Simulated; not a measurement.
# GaIr: substituted relatives

What happens to the structure of GaIr under Ga → Al; Ir → Co? Each swap replaces an element on all its sites; cell and atoms are relaxed again.

Program: an electronic-structure code. Level of theory: DFT PBEsol, scalar-relativistic, plane waves, PAW. These are calculated values, not measurements.

### Step 1. The starting structure

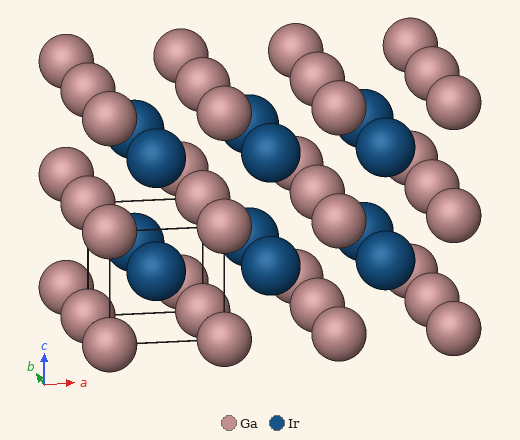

The starting structure, seen slightly off an axis (gallium pink, iridium blue). 3×2×2 cells are drawn. Atoms on the faces are drawn again on the opposite ones.

Structure file:

```cif
data_structure
_symmetry_space_group_name_H-M 'Pm-3m'
_symmetry_Int_Tables_number 221
_cell_length_a 3.0195
_cell_length_b 3.0195
_cell_length_c 3.0195
_cell_angle_alpha 90.000
_cell_angle_beta 90.000
_cell_angle_gamma 90.000
_cell_volume 27.53
loop_
_atom_site_label
_atom_site_type_symbol
_atom_site_symmetry_multiplicity
_atom_site_Wyckoff_symbol
_atom_site_fract_x
_atom_site_fract_y
_atom_site_fract_z
_atom_site_occupancy
Ga1 Ga 1 a 0.00000 0.00000 0.00000 1
Ir1 Ir 1 b 0.50000 0.50000 0.50000 1
```

It is the result of an earlier relaxation at this level (volume 13.77 Å³/atom; gap on the mesh: none (metal)).

### Step 2. Ga → Al: the starting cell

The start of AlIr: fractional positions of relaxed GaIr, cell scaled by 0.997, a guess from tabulated radii.

### Step 3. A first look at the start (AlIr)

The input, input.yaml:

```yaml
crystal:
  lattice:
    - [3.0117881721, 0.0, 0.0]
    - [0.0, 3.0117881721, 0.0]
    - [0.0, 0.0, 3.0117881721]
  atoms:
    - { symbol: Al, position: [0.0, 0.0, 0.0] }
    - { symbol: Ir, position: [0.5, 0.5, 0.5] }
basis:
  ecutwfc: 420
kpoints:
  mp_grid: { grid: [6, 6, 6] }
hamiltonian:
  xc: pbesol
scf:
  occupations: { method: gaussian, width: 0.1 }
output:
  forces: true
  stress: true
  eigenvalues: true
```

Command:

```console
$ dft run input.yaml --threads 1 --pin off --max-ram 2560MiB --backend cpu --events-out ev --progress --plain --runs-dir out
```

The log of the run, shortened:

```text
Warning: RAYON_NUM_THREADS=1 ignored (pool sized by the plan → 1); use --threads N
[...]
Pseudopotentials: kind: paw
Pseudopotential: Al, paw, valence charge 3, recommended cutoff 420 eV (normal), Al.paw
Pseudopotential: Ir, paw, valence charge 17, recommended cutoff 420 eV (normal), Ir.paw
Functional definition: PBEsol
[...]
Crystal: 2 atoms, lattice volume = 27.320 Å³
Basis set: ecut = 420 eV, 515 PW (Γ), exchange–correlation on 48×48×48 points (8 copies of the dense FFT grid, shifted against one another)
Bands: 14, of which v1, the nominal top of the filled ones, is band 10 counted from 1 (9 counted from 0)
Symmetry: 48 space group operations
Space group: Pm-3m (ITA 221), of the structure as read, at distance tolerance 3.0e-5 Å
[...]
SCF converged after 6 iterations
Free energy (F): -12325.376622 eV
[...]
E sigma→0 (E₀):  -12325.373240 eV
Entropy (-TS):   -0.006765 eV (-3.383 meV/atom)
Fermi energy:    18.561537 eV
[...]
--- Forces (eV/Å), atoms counted from 1 ---
  atom   1  Al    -0.00000000     0.00000000     0.00000000
  atom   2  Ir     0.00000000     0.00000000     0.00000000
[...]
--- Stress (GPa, compression-positive) ---
       -4.415131      -0.000000      -0.000000
        0.000000      -4.415131       0.000000
       -0.000000       0.000000      -4.415131
  P = ⅓ Tr σ = -4.4151 GPa (-44.151 kbar)
--- Band table (eV; the first three rows and the last of 20) ---
  k-point 0: bands = ["-74.1673", "-31.0064", "-31.0064", "-31.0064", "6.3210", "12.7436", "12.7436", "16.7152", "16.7152", "16.7152", "22.6252", "22.6252", "22.6252", "28.2205"]
[...]
```

Run time: 0.88 s. Hardware: 1 thread of Arm Neoverse V1, shared host; peak memory 0.26 GiB.

From the probe: pressure -4.4 GPa, largest force 0.00 eV/Å, gap on this mesh none (metal). The gap decides the next run's mesh: 14×14×14 points.

### Step 4. The relaxation (AlIr)

input.yaml, as its differences from that of step 3:

```diff
@@ -11,3 +11,3 @@
 kpoints:
-  mp_grid: { grid: [6, 6, 6] }
+  mp_grid: { grid: [14, 14, 14] }
 hamiltonian:
@@ -20 +20,6 @@
   eigenvalues: true
+relax:
+  adjacent_minimum: "off"
+  f_tol: 0.01
+  max_steps: 60
+  cell: { stress_tol: 0.1 }
```

Command:

```console
$ dft run input.yaml --threads 1 --pin off --max-ram 2560MiB --backend cpu --events-out ev --progress --plain --runs-dir out
```

The log of the run:

```text
Warning: RAYON_NUM_THREADS=1 ignored (pool sized by the plan → 1); use --threads N
Engine: dft, aarch64-unknown-linux-gnu
[... 4 set-up lines as earlier in the session ...]
  exchange = pbesol_x
  correlation = pbesol_c
Crystal: 2 atoms, lattice volume = 27.320 Å³
Basis set: ecut = 420 eV, 515 PW (Γ), exchange–correlation on 48×48×48 points (8 copies of the dense FFT grid, shifted against one another)
Bands: 14, of which v1, the nominal top of the filled ones, is band 10 counted from 1 (9 counted from 0)
[... 2 set-up lines as earlier in the session ...]
k-points: 120 of 2744
Non-local potential: Al, projectors of the file, l = 0: 2, l = 1: 2, l = 2: 1
Non-local potential: Ir, projectors of the file, l = 0: 3, l = 1: 2, l = 2: 2, l = 3: 1
PAW form: soft (Blöchl's): semilocal exchange-correlation on the pseudo side does not see the compensation charge
PAW frozen core: Al, regenerated for the run's functional, and the local potential with it (the file was generated under x = pbe(κ = 0.804, μ = 0.2195149727645171), c = pbe(β = 0.06672455060314922))
PAW frozen core: Ir, regenerated for the run's functional, and the local potential with it (the file was generated under x = pbe(κ = 0.804, μ = 0.2195149727645171), c = pbe(β = 0.06672455060314922))
PAW one-centre angular grid: Al, 110 points (default); XC on 64 Gauss nodes
PAW one-centre angular grid: Ir, 590 points (default); XC on 64 Gauss nodes
Initial density: superposition of atomic densities (neutral atoms: chi_scale 0, normalization atom), corrected by the library's trained network
Initial wavefunctions: pseudopotential atomic-orbital guess
Functional: x = pbesol(κ = 0.804, μ = 0.12345679012345678), c = pbesol(β = 0.046)
SCF iter   1: F=—  HF=-12325.426692 eV  |F-HF|=—  |Δ(HF+E_count)|=         —  Δρ=2.96e-3  dr2=1.12e-3  ethr=1.77e-3  ⟨swp⟩=4.2  Hψ=7874  notcnv=0
preconditioner: auto → none  [metal: Δε(μ)=0.039 eV  Ē_g=9.502 eV  σ=0.100 eV  W_gap=0.22  n_scr=6 (ndim 8)  ℏωp=24.6 eV  f_vac=0.000  D(μ)=0.41/eV (n_scr^D=0)  sad-step TF]
SCF iter   2: F=—  HF=-12325.426934 eV  |F-HF|=—  |Δ(HF+E_count)|=   2.42e-4  Δρ=1.71e-3  dr2=3.97e-4  ethr=5.61e-6  ⟨swp⟩=2.2  Hψ=3249  notcnv=0
SCF iter   3: F=—  HF=-12325.426843 eV  |F-HF|=—  |Δ(HF+E_count)|=   9.04e-5  Δρ=1.32e-4  dr2=2.63e-6  ethr=1.99e-6  ⟨swp⟩=2.2  Hψ=2238  notcnv=0
SCF iter   4: F=—  HF=-12325.426825 eV  |F-HF|=—  |Δ(HF+E_count)|=   1.83e-5  Δρ=2.78e-5  dr2=1.51e-7  ethr=1.32e-8  ⟨swp⟩=2.1  Hψ=2840  notcnv=0
iter 5 did not close the SCF: its close was put off for the readings that it lacked (scf_convergence_deferred on its scf_iter line)
SCF iter   5: F=-12325.426825 eV  HF=-12325.426825 eV  |F-HF|=4.44e-9  |Δ(HF+E_count)|=   3.36e-8  Δρ=6.89e-6  dr2=6.93e-9  ethr=7.53e-10  ⟨swp⟩=2.6  Hψ=2659  notcnv=0
SCF iter   6: F=-12325.426825 eV  HF=-12325.426825 eV  |F-HF|=3.27e-11  |Δ(HF+E_count)|=   1.76e-9  Δρ=6.70e-7  dr2=5.35e-11  ethr=3.46e-11  ⟨swp⟩=1.4  Hψ=5341  notcnv=0
SCF 1 converged in 6 iterations: F = -12325.426825 eV  dr2 = 5.35e-11
relax step   1: F+E_penalty+E_count = -12325.42682500 eV  Δ(F+E_penalty+E_count) = +0.000e0 eV  max|allowed force component| = 1.402e-29 eV/Å  Δτ_max = 0.0000 Å  P = -5.270 GPa  Ω = 27.320 Å³  (6 SCF iters, dr2 threshold 1.00e-7 eV, accepted)
Crystal: 2 atoms, lattice volume = 26.401 Å³
Basis set: ecut = 420 eV, 485 PW (Γ), exchange–correlation on 48×48×48 points (8 copies of the dense FFT grid, shifted against one another)
Initial density: handed on by an earlier stage of this run
Initial wavefunctions: those handed on with the density
iter 1 solved again at ethr=1.08e-5 eV; its pass at ethr=3.10e-3 eV (dr2=2.17e-3 eV) is discarded
SCF iter   1: F=—  HF=-12325.435096 eV  |F-HF|=—  |Δ(HF+E_count)|=         —  Δρ=2.56e-3  dr2=1.73e-3  ethr=1.08e-5  ⟨swp⟩=1.0  Hψ=10227  notcnv=0
preconditioner: auto → none  [metal: Δε(μ)=0.042 eV  Ē_g=9.803 eV  σ=0.100 eV  W_gap=0.24  n_scr=6 (ndim 8)  ℏωp=25.0 eV  f_vac=0.000  D(μ)=0.40/eV (n_scr^D=0)]
SCF iter   2: F=—  HF=-12325.434547 eV  |F-HF|=—  |Δ(HF+E_count)|=   5.49e-4  Δρ=9.01e-4  dr2=1.51e-4  ethr=8.64e-6  ⟨swp⟩=2.1  Hψ=2243  notcnv=0
SCF iter   3: F=—  HF=-12325.434450 eV  |F-HF|=—  |Δ(HF+E_count)|=   9.68e-5  Δρ=1.29e-4  dr2=2.62e-6  ethr=7.53e-7  ⟨swp⟩=2.2  Hψ=2221  notcnv=0
iter 4 did not close the SCF: its close was put off for the readings that it lacked (scf_convergence_deferred on its scf_iter line)
SCF iter   4: F=-12325.434449 eV  HF=-12325.434449 eV  |F-HF|=2.10e-9  |Δ(HF+E_count)|=   1.48e-6  Δρ=1.15e-5  dr2=1.18e-8  ethr=1.31e-8  ⟨swp⟩=2.4  Hψ=2363  notcnv=0
iter 5 did not close the SCF: its close was put off for the readings that it lacked (scf_convergence_deferred on its scf_iter line)
SCF iter   5: F=-12325.434449 eV  HF=-12325.434449 eV  |F-HF|=2.73e-11  |Δ(HF+E_count)|=   3.18e-9  Δρ=6.28e-7  dr2=4.93e-11  ethr=5.90e-11  ⟨swp⟩=2.3  Hψ=2620  notcnv=0
SCF iter   6: F=-12325.434449 eV  HF=-12325.434449 eV  |F-HF|=7.28e-12  |Δ(HF+E_count)|=  7.28e-12  Δρ=3.81e-8  dr2=3.04e-13  ethr=1.00e-12  ⟨swp⟩=1.1  Hψ=4031  notcnv=0
SCF 2 converged in 6 iterations: F = -12325.434449 eV  dr2 = 3.04e-13
relax step   2: F+E_penalty+E_count = -12325.43444881 eV  Δ(F+E_penalty+E_count) = -7.624e-3 eV  max|allowed force component| = 1.052e-29 eV/Å  Δτ_max = 0.0000 Å  P = +2.993 GPa  Ω = 26.401 Å³  energy of the carried Pulay correction = +3.430e-4 eV  (6 SCF iters, dr2 threshold 2.00e-7 eV, accepted)
Crystal: 2 atoms, lattice volume = 26.726 Å³
iter 1 solved again at ethr=1.00e-6 eV; its pass at ethr=3.10e-3 eV (dr2=2.00e-4 eV) is discarded
SCF iter   1: F=—  HF=-12325.437313 eV  |F-HF|=—  |Δ(HF+E_count)|=         —  Δρ=9.20e-4  dr2=2.27e-4  ethr=1.00e-6  ⟨swp⟩=2.0  Hψ=10192  notcnv=0
preconditioner: auto → none  [metal: Δε(μ)=0.042 eV  Ē_g=9.701 eV  σ=0.100 eV  W_gap=0.23  n_scr=6 (ndim 8)  ℏωp=24.9 eV  f_vac=0.000  D(μ)=0.39/eV (n_scr^D=0)]
SCF iter   2: F=—  HF=-12325.437241 eV  |F-HF|=—  |Δ(HF+E_count)|=   7.19e-5  Δρ=3.26e-4  dr2=1.94e-5  ethr=1.00e-6  ⟨swp⟩=2.5  Hψ=2282  notcnv=0
SCF iter   3: F=—  HF=-12325.437215 eV  |F-HF|=—  |Δ(HF+E_count)|=   2.66e-5  Δρ=4.94e-5  dr2=4.47e-7  ethr=9.68e-8  ⟨swp⟩=2.1  Hψ=2216  notcnv=0
iter 4 did not close the SCF: its close was put off for the readings that it lacked (scf_convergence_deferred on its scf_iter line)
SCF iter   4: F=-12325.437215 eV  HF=-12325.437215 eV  |F-HF|=7.39e-10  |Δ(HF+E_count)|=   2.29e-7  Δρ=4.78e-6  dr2=2.42e-9  ethr=2.23e-9  ⟨swp⟩=2.3  Hψ=2272  notcnv=0
iter 5 did not close the SCF: its close was put off for the readings that it lacked (scf_convergence_deferred on its scf_iter line)
SCF iter   5: F=-12325.437215 eV  HF=-12325.437215 eV  |F-HF|=2.73e-11  |Δ(HF+E_count)|=  1.42e-10  Δρ=3.96e-7  dr2=3.22e-11  ethr=1.21e-11  ⟨swp⟩=2.5  Hψ=2586  notcnv=0
SCF iter   6: F=-12325.437215 eV  HF=-12325.437215 eV  |F-HF|=7.28e-12  |Δ(HF+E_count)|=  3.64e-12  Δρ=2.57e-8  dr2=1.19e-13  ethr=1.00e-12  ⟨swp⟩=1.0  Hψ=3850  notcnv=0
SCF 3 converged in 6 iterations: F = -12325.437215 eV  dr2 = 1.19e-13
relax step   3: F+E_penalty+E_count = -12325.43721452 eV  Δ(F+E_penalty+E_count) = -2.766e-3 eV  max|allowed force component| = 1.113e-29 eV/Å  Δτ_max = 0.0000 Å  P = -0.116 GPa  Ω = 26.726 Å³  energy of the carried Pulay correction = +2.201e-4 eV  (6 SCF iters, dr2 threshold 2.00e-7 eV, accepted)
Crystal: 2 atoms, lattice volume = 26.714 Å³
iter 1 solved again at ethr=1.58e-9 eV; its pass at ethr=3.10e-3 eV (dr2=3.17e-7 eV) is discarded
SCF iter   1: F=—  HF=-12325.437239 eV  |F-HF|=—  |Δ(HF+E_count)|=         —  Δρ=3.48e-5  dr2=3.28e-7  ethr=1.58e-9  ⟨swp⟩=2.0  Hψ=9829  notcnv=0
preconditioner: auto → none  [metal: Δε(μ)=0.042 eV  Ē_g=9.702 eV  σ=0.100 eV  W_gap=0.23  n_scr=6 (ndim 8)  ℏωp=24.9 eV  f_vac=0.000  D(μ)=0.39/eV (n_scr^D=0)]
iter 2 did not close the SCF: its close was put off for the readings that it lacked (scf_convergence_deferred on its scf_iter line)
SCF iter   2: F=-12325.437224 eV  HF=-12325.437224 eV  |F-HF|=2.61e-8  |Δ(HF+E_count)|=   1.49e-5  Δρ=1.20e-5  dr2=2.60e-8  ethr=1.58e-9  ⟨swp⟩=2.4  Hψ=2359  notcnv=0
iter 3 did not close the SCF: its close was put off for the readings that it lacked (scf_convergence_deferred on its scf_iter line)
SCF iter   3: F=-12325.437224 eV  HF=-12325.437224 eV  |F-HF|=6.33e-10  |Δ(HF+E_count)|=   1.46e-8  Δρ=1.94e-6  dr2=6.61e-10  ethr=1.30e-10  ⟨swp⟩=2.2  Hψ=2243  notcnv=0
iter 4 did not close the SCF: its close was put off for the readings that it lacked (scf_convergence_deferred on its scf_iter line)
SCF iter   4: F=-12325.437224 eV  HF=-12325.437224 eV  |F-HF|=1.09e-11  |Δ(HF+E_count)|=  3.51e-10  Δρ=1.69e-7  dr2=2.50e-12  ethr=3.31e-12  ⟨swp⟩=2.4  Hψ=2324  notcnv=0
iter 5 did not close the SCF: its close was put off for the readings that it lacked (scf_convergence_deferred on its scf_iter line)
SCF iter   5: F=-12325.437224 eV  HF=-12325.437224 eV  |F-HF|=3.64e-12  |Δ(HF+E_count)|=  7.28e-12  Δρ=1.18e-8  dr2=2.33e-14  ethr=1.00e-12  ⟨swp⟩=1.0  Hψ=1680  notcnv=0
SCF iter   6: F=-12325.437224 eV  HF=-12325.437224 eV  |F-HF|=7.28e-12  |Δ(HF+E_count)|=    0.00e0  Δρ=7.05e-10  dr2=7.08e-17  ethr=1.00e-12  ⟨swp⟩=1.0  Hψ=3840  notcnv=0
SCF 4 converged in 6 iterations: F = -12325.437224 eV  dr2 = 7.08e-17
relax step   4: F+E_penalty+E_count = -12325.43722370 eV  Δ(F+E_penalty+E_count) = -9.181e-6 eV  max|allowed force component| = 2.130e-29 eV/Å  Δτ_max = 0.0000 Å  P = -0.002 GPa  Ω = 26.714 Å³  energy of the carried Pulay correction = +2.248e-4 eV  (6 SCF iters, dr2 threshold 3.38e-8 eV, accepted)
Basis set: ecut = 420 eV, 485 PW (Γ), exchange–correlation on 40×40×40 points (8 copies of the dense FFT grid, shifted against one another)
Initial wavefunctions: pseudopotential atomic-orbital guess (no wavefunctions were taken with the density)
iter 1 solved again at ethr=2.85e-9 eV; its pass at ethr=3.10e-3 eV (dr2=5.71e-7 eV) is discarded
SCF iter   1: F=—  HF=-12325.437101 eV  |F-HF|=—  |Δ(HF+E_count)|=         —  Δρ=4.81e-5  dr2=9.64e-8  ethr=2.85e-9  ⟨swp⟩=3.5  Hψ=13425  notcnv=0
preconditioner: auto → none  [metal: Δε(μ)=0.042 eV  Ē_g=9.703 eV  σ=0.100 eV  W_gap=0.23  n_scr=6 (ndim 8)  ℏωp=24.9 eV  f_vac=0.000  D(μ)=0.39/eV (n_scr^D=0)]
SCF iter   2: F=—  HF=-12325.436998 eV  |F-HF|=—  |Δ(HF+E_count)|=   1.03e-4  Δρ=2.26e-5  dr2=1.86e-8  ethr=4.82e-10  ⟨swp⟩=2.2  Hψ=2548  notcnv=0
SCF iter   3: F=—  HF=-12325.436998 eV  |F-HF|=—  |Δ(HF+E_count)|=   2.71e-9  Δρ=1.86e-6  dr2=1.30e-10  ethr=9.30e-11  ⟨swp⟩=3.0  Hψ=2779  notcnv=0
iter 4 did not close the SCF: its close was put off for the readings that it lacked (scf_convergence_deferred on its scf_iter line)
SCF iter   4: F=-12325.436998 eV  HF=-12325.436998 eV  |F-HF|=1.46e-11  |Δ(HF+E_count)|=  1.60e-10  Δρ=3.74e-7  dr2=8.57e-12  ethr=1.00e-12  ⟨swp⟩=1.0  Hψ=1697  notcnv=0
iter 5 did not close the SCF: its close was put off for the readings that it lacked (scf_convergence_deferred on its scf_iter line)
SCF iter   5: F=-12325.436998 eV  HF=-12325.436998 eV  |F-HF|=3.64e-12  |Δ(HF+E_count)|=  1.09e-11  Δρ=1.98e-8  dr2=1.39e-13  ethr=1.00e-12  ⟨swp⟩=1.0  Hψ=1680  notcnv=0
iter 6 did not close the SCF: its close was put off for the readings that it lacked (scf_convergence_deferred on its scf_iter line)
SCF iter   6: F=-12325.436998 eV  HF=-12325.436998 eV  |F-HF|=1.82e-12  |Δ(HF+E_count)|=  1.82e-12  Δρ=3.91e-9  dr2=4.96e-15  ethr=1.00e-12  ⟨swp⟩=1.0  Hψ=1680  notcnv=0
iter 7 did not close the SCF: its close was put off for the readings that it lacked (scf_convergence_deferred on its scf_iter line)
SCF iter   7: F=-12325.436998 eV  HF=-12325.436998 eV  |F-HF|=9.09e-12  |Δ(HF+E_count)|=  5.46e-12  Δρ=3.65e-10  dr2=3.67e-17  ethr=1.00e-12  ⟨swp⟩=1.0  Hψ=1680  notcnv=0
SCF iter   8: F=-12325.436998 eV  HF=-12325.436998 eV  |F-HF|=5.46e-12  |Δ(HF+E_count)|=  5.46e-12  Δρ=6.04e-11  dr2=8.83e-19  ethr=1.00e-12  ⟨swp⟩=1.1  Hψ=3916  notcnv=0
SCF 5 converged in 8 iterations: F = -12325.436998 eV  dr2 = 8.83e-19
relax step   5: F+E_penalty+E_count = -12325.43699778 eV  Δ(F+E_penalty+E_count) = +2.259e-4 eV  max|allowed force component| = 8.809e-30 eV/Å  Δτ_max = 0.0000 Å  P = -0.002 GPa  Ω = 26.714 Å³  stress off target by 2.35e-3 GPa  SCF on the basis re-selected at this cell (its energy is not comparable with the rows above)  (8 SCF iters)
basis re-selected at this cell: Δ(F+E_penalty+E_count) = +2.259e-4 eV, ΔP = +0.000 GPa vs the last step (what re-selecting the basis moved, of the pressure what is left beyond the Pulay correction that the steps carried, after the strain that the cell walked since its last selection, with what the two solves' SCF thresholds leave and, on support functions, any second-order correction that the steps lacked; it is no measure of the basis error at this ecutwfc). The dense FFT grid was sized anew with the basis: this SCF ran on 20×20×20 points, the steps before it on 24×24×24, so part of this shift can come from that change (see relax.cell in the input reference). This SCF's stress stands 2.35e-3 GPa from its target on what of the cell is left free (relax.cell.stress_tol is 1.00e-1 GPa) and its largest allowed force component is 8.81e-30 eV/Å (relax.f_tol is 1.00e-2 eV/Å): within both
SCF converged after 8 iterations
Free energy (F): -12325.436998 eV
Harris-Foulkes:  -12325.436998 eV  (|F-HF|=5.46e-12)
Internal energy: -12325.435030 eV  (E = F + TS)
E sigma→0 (E₀):  -12325.436014 eV
Entropy (-TS):   -0.001968 eV (-0.984 meV/atom)
Fermi energy:    19.008404 eV
--- Per-component energies (eV) ---
  E_band       = -161.302369
  E_kinetic    = 652.697494
  E_local      = -1627.940457  (includes V_loc(G=0)·N_el)
  E_nonlocal   = 85.770952
  E_hartree    = 649.638433
  E_xc         = -308.451392
  E_vxc        = -332.188345  (∫ρ·V_xc dr)
  E_paw        = -9544.022416  (= ΣΔE_a)
  E_vpaw       = -238.918936  (= ΣTr[D̂ρ^β])
  E_aug_tail   = 0.000058  (compensation charges beyond the density's cutoff)
  E_ewald      = -2233.412125
  E_core_change = 0.284424  (= ΣΔE_core)
  E_smearing   = -0.001968  (= −TS)
  E_closure    = 0.000000  (closes the sum)
  Σ components = -12325.436998   (vs F -12325.436998, Δ=0.00e0)
--- Forces (eV/Å), atoms counted from 1 ---
  atom   1  Al     0.00000000     0.00000000    -0.00000000
  atom   2  Ir    -0.00000000     0.00000000     0.00000000
  max |Σ_I F_I| component: 1.60e-29 eV/Å
--- Stress (GPa, compression-positive) ---
       -0.002354       0.000000      -0.000000
        0.000000      -0.002354      -0.000000
       -0.000000      -0.000000      -0.002354
  P = ⅓ Tr σ = -0.0024 GPa (-0.024 kbar)
--- Band table (eV; the first three rows and the last of 120) ---
  k-point 0: bands = ["-73.7599", "-30.5963", "-30.5963", "-30.5963", "6.6256", "13.0564", "13.0564", "17.1609", "17.1609", "17.1609", "23.1911", "23.1911", "23.1911", "28.8181"]
  k-point 1: bands = ["-73.7596", "-30.6044", "-30.5957", "-30.5957", "6.7297", "13.0907", "13.0992", "17.0232", "17.0232", "17.1745", "22.6783", "23.4040", "23.4040", "28.5346"]
  k-point 2: bands = ["-73.7588", "-30.6270", "-30.5939", "-30.5939", "7.0364", "13.1890", "13.2002", "16.6749", "16.6749", "17.2130", "21.5879", "23.9770", "23.9770", "27.8243"]
  k-point 119: bands = ["-73.7430", "-30.7239", "-30.7239", "-30.7239", "12.1485", "12.1485", "12.1485", "18.8186", "18.8186", "19.9853", "20.9388", "20.9388", "20.9388", "25.5122"]
--- Relaxed structure (4 steps of the walk, 4 accepted, 1 SCFs on fresh bases) ---
  F+E_penalty+E_count = -12325.43699778 eV   max|allowed force component| = 8.809e-30 eV/Å   (the final SCF, on the basis selected at the relaxed cell)
  cell:  # Å, volume = 26.7139 Å³
    - [2.9893644785670634, -1.2759285881565438e-33, -2.5679065925163143e-34]
    - [-1.4043239177823594e-33, 2.9893644785670634, 0.0]
    - [-2.5679065925163143e-34, 0.0, 2.9893644785670634]
  atoms:
    - { symbol: Al, position: [-3.392602905151855e-47, -3.9966496528278936e-36, -2.4232877893941823e-48] }
    - { symbol: Ir, position: [0.49999999999999994, 0.49999999999999994, 0.49999999999999994] }
```

It took 15 s on 1 thread of Arm Neoverse V1, shared host; peak memory 0.34 GiB.

The steps of the relaxation:

| step | energy from step 1 (eV/cell) | largest force component (eV/Å) | pressure (GPa) | volume (Å³) |
| --- | --- | --- | --- | --- |
| 1 | 0.0000 | 0.0000 | -5.27 | 27.32 |
| 2 | -0.0076 | 0.0000 | 2.99 | 26.40 |
| 3 | -0.0104 | 0.0000 | -0.12 | 26.73 |
| 4 | -0.0104 | 0.0000 | 0.00 | 26.71 |
| 5 | -0.0102 | 0.0000 | 0.00 | 26.71 |

Step 1 is the start. Step 5 repeats the geometry before it on a plane-wave basis chosen anew for that cell, so its energy need not be comparable with the rows above.

|  | before | after | change |
| --- | --- | --- | --- |
| a (Å) | 3.012 | 2.989 | -0.7 % |
| b (Å) | 3.012 | 2.989 | -0.7 % |
| c (Å) | 3.012 | 2.989 | -0.7 % |
| volume (Å³/atom) | 13.66 | 13.36 | -2.2 % |
| shortest distance (Å) | 2.608 | 2.589 | -0.7 % |
| space group (0.01 Å) | Pm-3m | Pm-3m | same |

The run keeps the 48 symmetry operations of the start, so it could not have lowered the symmetry.

### Step 5. Ir → Co: the starting cell

GaCo starts from the relaxed positions of GaIr, with all lengths scaled by 0.961, a guess from tabulated radii. Atoms that may carry a moment start with parallel spins.

(Part 1 of 2 ends here.)
